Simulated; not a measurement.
# Atoms in MnSe

MnSe (space group R3̄m, No. 166); a = 3.755 Å and c = 9.157 Å. This is the relaxed structure, by PBE with D3(BJ) dispersion.

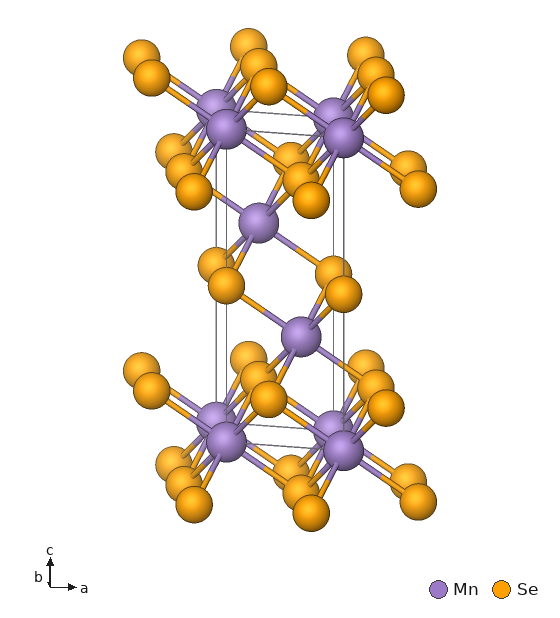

Thin lines mark the conventional cell. Atoms beyond the cell are drawn where they complete the neighbours of those inside.

Around each Mn lie six Se, at the corners of a regular octahedron, 2.65 Å away. The MnSe₆ octahedra share edges and corners with one another. Each Se is bound to six Mn. The bonds link all atoms into one three-dimensional net.

With 3 formula units in a cell of 111.8 Å³ the density is 5.97 g/cm³.

Measured cost: 64 s on 4 threads of Arm Neoverse N1, shared host (cell relaxation, PBE+D3(BJ), spin-polarised, MnSe, 4 atoms, k-mesh 9×9×9, cutoff 420 eV).
